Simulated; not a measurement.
**CH₇N₂Sc: a short trajectory**

What does CH₇N₂Sc do in its first 30 fs with a Langevin thermostat, with the temperature set to 500 K?

Computed with an electronic-structure code, Gaussian basis. Level: PBE/6-31G* with D3(BJ) dispersion.

### Step 1. Structure used throughout

The structure was relaxed beforehand with PBE0-D4 in a triple-zeta def2 set.

SMILES `[CH3][Sc]([NH2])[NH2]`, 11 atoms, charge 0, spin multiplicity 1.

Atoms are counted from 1 here; the program's logs count them from 0.

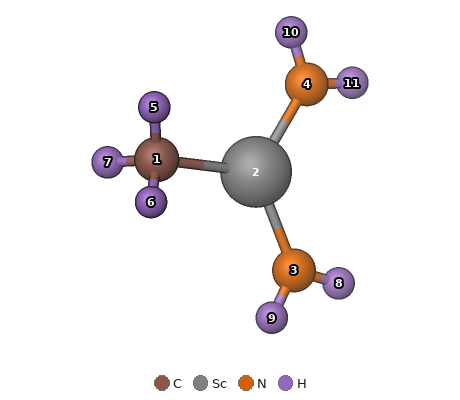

The geometry (carbon brown, scandium grey, nitrogen orange, hydrogen purple); atoms are numbered from 1 in the order of the file.

Geometry (Å):

```mol
CH7N2Sc
  3D, bonds by distance, orders not assigned

 11 10  0  0  0  0  0  0  0  0999 V2000
   -1.2860    1.4413   -0.0273 C   0  0
    0.1836   -0.2043    0.0030 Sc  0  0
    0.6662   -1.0573    1.7298 N   0  0
    1.0108   -0.8157   -1.6954 N   0  0
   -1.1483    2.1190   -0.8801 H   0  0
   -1.2465    2.0587    0.8800 H   0  0
   -2.3158    1.0628   -0.0967 H   0  0
    1.3196   -1.8167    1.8775 H   0  0
    0.2985   -0.8014    2.6388 H   0  0
    0.8268   -0.4302   -2.6144 H   0  0
    1.6910   -1.5562   -1.8152 H   0  0
  1  2  8  0
  2  3  8  0
  2  4  8  0
  1  5  8  0
  1  6  8  0
  1  7  8  0
  3  8  8  0
  3  9  8  0
  4 10  8  0
  4 11  8  0
M  END
```

### Step 2. The run

The input, in.yaml:

```yaml
crystal:
  periodic: [false, false, false]
  atoms:
    - {symbol: C, position_ang: [-1.285975, 1.441301, -0.027285]}
    - {symbol: Sc, position_ang: [0.183581, -0.204343, 0.003022]}
    - {symbol: N, position_ang: [0.666229, -1.057315, 1.729846]}
    - {symbol: N, position_ang: [1.010799, -0.815713, -1.695425]}
    - {symbol: H, position_ang: [-1.148288, 2.118952, -0.880149]}
    - {symbol: H, position_ang: [-1.246474, 2.058731, 0.880033]}
    - {symbol: H, position_ang: [-2.315766, 1.062824, -0.096687]}
    - {symbol: H, position_ang: [1.319594, -1.816707, 1.877458]}
    - {symbol: H, position_ang: [0.298457, -0.801354, 2.638805]}
    - {symbol: H, position_ang: [0.826793, -0.430212, -2.614388]}
    - {symbol: H, position_ang: [1.691040, -1.556154, -1.815229]}
basis:
  gaussian: {orbitals: "6-31G*"}
hamiltonian: {xc: {name: PBE}, dispersion: d3bj}
md: {timestep: 1 fs, n_steps: 30, ensemble: nvt_langevin, temperature: 500, initial_velocities: maxwell_boltzmann, friction: 0.01, seed: 516}
```

On the command line:

```bash
$ dft run in.yaml --threads 4 --pin off --events-out ev --progress --plain --max-ram 10444MiB
```

Output:

```text
Functional definition: PBE
  name "PBE"
  cite "Perdew, Burke & Ernzerhof, Phys. Rev. Lett. 77, 3865 (1996) doi:10.1103/PhysRevLett.77.3865"
  parent pbe
  parameter kappa = 0.804
  parameter beta = 0.06672455060314922
  exchange = pbe_x(kappa = kappa, mu = beta*pi^2/3)
  correlation = pbe_c(beta = beta)
1266 factors; their error is unknown
mean field evaluation 1: about -24794.0831 eV, gradient 1.1e2 eV
mean field evaluation 2: about -24459.8038 eV, gradient 3.9e2 eV
mean field evaluation 4: about -24805.0627 eV, gradient 8.0e1 eV
mean field evaluation 8: about -24819.8540 eV, gradient 2.5e-1 eV
mean field evaluation 16: about -24819.7853 eV, gradient 2.7e-3 eV
mean field -24819.78526432 eV, -912.1102850091 hartree, gradient 1.0e-5 eV, S^2 0.000000; 0 other end points of the search recorded, 0 dependent functions left out
the calculation of the forces begins
reference -24819.78535054 eV, -912.1102881777 hartree; 24, 24 occupied and 71, 71 virtual orbitals, 1266 factors
md step     0: t =     0.00 fs  T =   454.5 K  F+E_penalty+E_count = -24819.96583412 eV  E_kin = 0.646300 eV  (30 SCF iters)
these checks for a lower state are left out or cut short: starts, cluster_reference, orbital_swaps, neighbouring_geometries, increment
1266 factors; their error is unknown
mean field -24819.66659733 eV, -912.1059240777 hartree, gradient 1.1e-5 eV, S^2 0.000000; 0 other end points of the search recorded, 0 dependent functions left out
the calculation of the forces begins
reference -24819.66668374 eV, -912.1059272532 hartree; 24, 24 occupied and 71, 71 virtual orbitals, 1266 factors
md step     1: t =     1.00 fs  T =   358.2 K  F+E_penalty+E_count = -24819.84789995 eV  E_kin = 0.509381 eV  (31 SCF iters, 3 dispersion substeps)
these checks for a lower state are left out or cut short: starts, cluster_reference, orbital_swaps, neighbouring_geometries, increment
1266 factors; their error is unknown
mean field evaluation 32: about -24819.5730 eV, gradient 8.5e-4 eV
mean field -24819.57301373 eV, -912.1024849436 hartree, gradient 1.2e-5 eV, S^2 0.000000; 0 other end points of the search recorded, 0 dependent functions left out
the calculation of the forces begins
reference -24819.57310040 eV, -912.1024881288 hartree; 24, 24 occupied and 71, 71 virtual orbitals, 1266 factors
md step     2: t =     2.00 fs  T =   296.1 K  F+E_penalty+E_count = -24819.75483976 eV  E_kin = 0.420965 eV  (31 SCF iters, 3 dispersion substeps)
[... from here on, the SCF cycles and remarks between the steps are left out ...]
md step     3: t =     3.00 fs  T =   320.6 K  F+E_penalty+E_count = -24819.80213807 eV  E_kin = 0.455903 eV  (31 SCF iters, 3 dispersion substeps)
md step     4: t =     4.00 fs  T =   376.0 K  F+E_penalty+E_count = -24819.84763948 eV  E_kin = 0.534638 eV  (31 SCF iters, 3 dispersion substeps)
md step     5: t =     5.00 fs  T =   362.4 K  F+E_penalty+E_count = -24819.78044637 eV  E_kin = 0.515308 eV  (31 SCF iters, 3 dispersion substeps)
md step     6: t =     6.00 fs  T =   275.5 K  F+E_penalty+E_count = -24819.65194065 eV  E_kin = 0.391789 eV  (31 SCF iters, 3 dispersion substeps)
md step     7: t =     7.00 fs  T =   255.3 K  F+E_penalty+E_count = -24819.58702873 eV  E_kin = 0.363039 eV  (31 SCF iters, 3 dispersion substeps)
md step     8: t =     8.00 fs  T =   294.0 K  F+E_penalty+E_count = -24819.64203310 eV  E_kin = 0.417966 eV  (31 SCF iters, 3 dispersion substeps)
md step     9: t =     9.00 fs  T =   349.8 K  F+E_penalty+E_count = -24819.75197688 eV  E_kin = 0.497416 eV  (31 SCF iters, 3 dispersion substeps)
md step    10: t =    10.00 fs  T =   379.7 K  F+E_penalty+E_count = -24819.78177780 eV  E_kin = 0.539821 eV  (31 SCF iters, 3 dispersion substeps)
md step    11: t =    11.00 fs  T =   319.6 K  F+E_penalty+E_count = -24819.67373249 eV  E_kin = 0.454373 eV  (31 SCF iters, 3 dispersion substeps)
md step    12: t =    12.00 fs  T =   262.6 K  F+E_penalty+E_count = -24819.58061520 eV  E_kin = 0.373379 eV  (31 SCF iters, 3 dispersion substeps)
md step    13: t =    13.00 fs  T =   286.8 K  F+E_penalty+E_count = -24819.63676017 eV  E_kin = 0.407818 eV  (31 SCF iters, 3 dispersion substeps)
md step    14: t =    14.00 fs  T =   311.9 K  F+E_penalty+E_count = -24819.69669260 eV  E_kin = 0.443436 eV  (31 SCF iters, 3 dispersion substeps)
md step    15: t =    15.00 fs  T =   291.1 K  F+E_penalty+E_count = -24819.64779481 eV  E_kin = 0.413935 eV  (31 SCF iters, 3 dispersion substeps)
md step    16: t =    16.00 fs  T =   214.4 K  F+E_penalty+E_count = -24819.52957738 eV  E_kin = 0.304833 eV  (32 SCF iters, 3 dispersion substeps)
md step    17: t =    17.00 fs  T =   162.6 K  F+E_penalty+E_count = -24819.46222694 eV  E_kin = 0.231227 eV  (32 SCF iters, 3 dispersion substeps)
md step    18: t =    18.00 fs  T =   182.9 K  F+E_penalty+E_count = -24819.49753556 eV  E_kin = 0.260125 eV  (32 SCF iters, 3 dispersion substeps)
md step    19: t =    19.00 fs  T =   228.9 K  F+E_penalty+E_count = -24819.57605660 eV  E_kin = 0.325518 eV  (31 SCF iters, 3 dispersion substeps)
md step    20: t =    20.00 fs  T =   256.1 K  F+E_penalty+E_count = -24819.58910266 eV  E_kin = 0.364172 eV  (31 SCF iters, 3 dispersion substeps)
md step    21: t =    21.00 fs  T =   238.8 K  F+E_penalty+E_count = -24819.53838528 eV  E_kin = 0.339489 eV  (32 SCF iters, 3 dispersion substeps)
md step    22: t =    22.00 fs  T =   301.1 K  F+E_penalty+E_count = -24819.60381900 eV  E_kin = 0.428140 eV  (32 SCF iters, 3 dispersion substeps)
md step    23: t =    23.00 fs  T =   359.0 K  F+E_penalty+E_count = -24819.70796238 eV  E_kin = 0.510446 eV  (31 SCF iters, 3 dispersion substeps)
md step    24: t =    24.00 fs  T =   338.2 K  F+E_penalty+E_count = -24819.66172120 eV  E_kin = 0.480808 eV  (31 SCF iters, 3 dispersion substeps)
md step    25: t =    25.00 fs  T =   296.8 K  F+E_penalty+E_count = -24819.54804078 eV  E_kin = 0.422025 eV  (31 SCF iters, 3 dispersion substeps)
md step    26: t =    26.00 fs  T =   244.0 K  F+E_penalty+E_count = -24819.50278270 eV  E_kin = 0.346928 eV  (32 SCF iters, 3 dispersion substeps)
md step    27: t =    27.00 fs  T =   284.4 K  F+E_penalty+E_count = -24819.55197614 eV  E_kin = 0.404407 eV  (31 SCF iters, 3 dispersion substeps)
md step    28: t =    28.00 fs  T =   334.9 K  F+E_penalty+E_count = -24819.63184466 eV  E_kin = 0.476218 eV  (31 SCF iters, 3 dispersion substeps)
md step    29: t =    29.00 fs  T =   337.1 K  F+E_penalty+E_count = -24819.61979295 eV  E_kin = 0.479308 eV  (31 SCF iters, 3 dispersion substeps)
these checks for a lower state are left out or cut short: starts, cluster_reference, orbital_swaps, neighbouring_geometries, increment
1266 factors; their error is unknown
mean field -24819.30481394 eV, -912.0926287832 hartree, gradient 1.1e-5 eV, S^2 0.000000; 0 other end points of the search recorded, 0 dependent functions left out
the calculation of the forces begins
reference -24819.30490559 eV, -912.0926321514 hartree; 24, 24 occupied and 71, 71 virtual orbitals, 1266 factors
1266 factors; their error is unknown
mean field evaluation 256: about -24427.0100 eV, gradient 4.0e2 eV
mean field -24819.30481394 eV, -912.0926287832 hartree, gradient 1.3e-5 eV, S^2 0.000000; 1 other end points of the search recorded, 0 dependent functions left out
the calculation of the forces begins
reference -24819.30490559 eV, -912.0926321514 hartree; 24, 24 occupied and 71, 71 virtual orbitals, 1266 factors
md step    30: t =    30.00 fs  T =   262.1 K  F+E_penalty+E_count = -24819.48528300 eV  E_kin = 0.372647 eV  (30 SCF iters, 3 dispersion substeps)
Total energy: -24819.48537465 eV, -912.0992642671 hartree
Atom 0 at    -1.233670     1.514957     0.006793 Å, force    -0.343730     0.379186     0.470158 eV/Å
Atom 1 at     0.137284    -0.213498    -0.069020 Å, force     0.316893    -0.292270     0.718050 eV/Å
Atom 2 at     0.640280    -0.950215     1.733391 Å, force    -2.598319     2.132000    -0.744284 eV/Å
Atom 3 at     1.070841    -1.003059    -1.663886 Å, force    -0.096050     2.346969    -0.123623 eV/Å
Atom 4 at    -1.309390     2.078957    -0.981036 Å, force     0.143838     0.094526     1.197677 eV/Å
Atom 5 at    -1.140575     2.158936     0.997797 Å, force    -0.169552    -0.719058    -2.020934 eV/Å
Atom 6 at    -2.235731     0.991344     0.080440 Å, force     0.341790     0.252102     0.105743 eV/Å
Atom 7 at     1.386116    -1.573768     1.802912 Å, force     1.711550    -1.595915     0.813202 eV/Å
Atom 8 at     0.172394    -0.691820     2.630861 Å, force     0.768733    -0.475946    -0.553644 eV/Å
Atom 9 at     1.389773    -0.403412    -2.463982 Å, force    -0.300166    -0.485108     0.568535 eV/Å
Atom 10 at     1.116205    -1.938968    -1.981102 Å, force     0.225013    -1.636486    -0.430881 eV/Å
Dipole moment:     0.070468    -0.278439    -0.080130 e Å
```

Wall time 33 s (4 threads of Arm Neoverse V2, shared host).

### Step 3. Frames and traces

One row in 2; energies are counted from the first frame:

| time (fs) | T (K) | potential (meV) | C1–H6 (Å) |
| --- | --- | --- | --- |
| 0.0 | 455 | 0.0 | 1.098 |
| 2.0 | 296 | 211.0 | 1.067 |
| 4.0 | 376 | 118.2 | 1.092 |
| 6.0 | 276 | 313.9 | 1.148 |
| 8.0 | 294 | 323.8 | 1.155 |
| 10.0 | 380 | 184.1 | 1.119 |
| 12.0 | 263 | 385.2 | 1.071 |
| 14.0 | 312 | 269.1 | 1.071 |
| 16.0 | 214 | 436.3 | 1.134 |
| 18.0 | 183 | 468.3 | 1.186 |
| 20.0 | 256 | 376.7 | 1.182 |
| 22.0 | 301 | 362.0 | 1.120 |
| 24.0 | 338 | 304.1 | 1.044 |
| 26.0 | 244 | 463.1 | 1.048 |
| 28.0 | 335 | 334.0 | 1.127 |
| 30.0 | 262 | 480.6 | 1.186 |

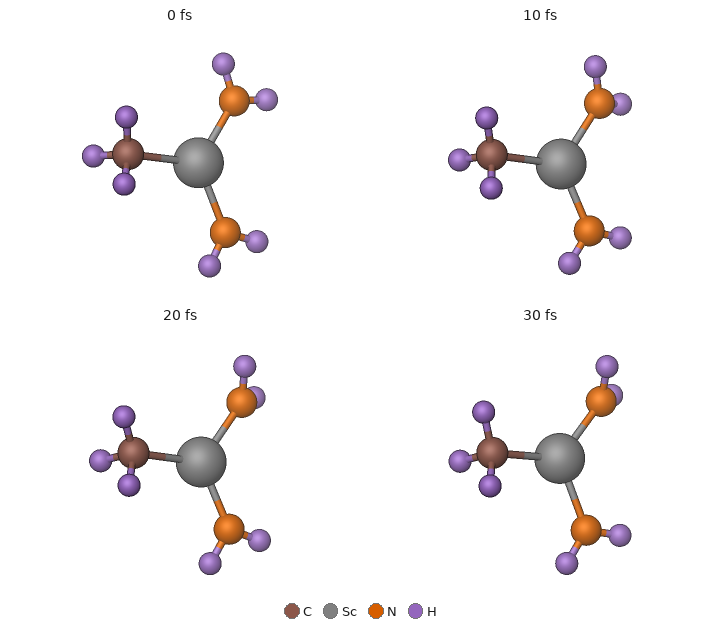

Four frames; sticks are those of the first frame.

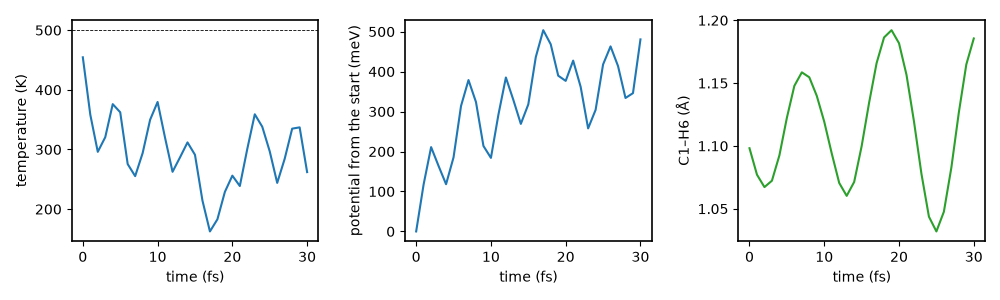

Temperature (the set value dashed), potential energy and the bond that swings most.

Positions (Å) and forces (eV/Å) at 30.0 fs:

```xyz
11

C    -1.234    1.515    0.007   -0.344    0.379    0.470
Sc    0.137   -0.213   -0.069    0.317   -0.292    0.718
N     0.640   -0.950    1.733   -2.598    2.132   -0.744
N     1.071   -1.003   -1.664   -0.096    2.347   -0.124
H    -1.309    2.079   -0.981    0.144    0.095    1.198
H    -1.141    2.159    0.998   -0.170   -0.719   -2.021
H    -2.236    0.991    0.080    0.342    0.252    0.106
H     1.386   -1.574    1.803    1.712   -1.596    0.813
H     0.172   -0.692    2.631    0.769   -0.476   -0.554
H     1.390   -0.403   -2.464   -0.300   -0.485    0.569
H     1.116   -1.939   -1.981    0.225   -1.636   -0.431
```

### Step 4. What came out

| quantity | value |
| --- | --- |
| length | 30 steps of 1.0 fs |
| temperature, first and last frame | 455, 262 K |
| temperature, second half | mean 271 K, from 163 to 359 K |
| swing of the potential | 504 meV |
| range of C1–H6 | 1.032 to 1.192 Å |

**Reading.** The temperature starts at 455 K and ranges from 163 to 455 K; in so small a system it swings widely. C1–H6 swings most, by 0.16 Å; no bond breaks. A run of 30 fs gives no averages.
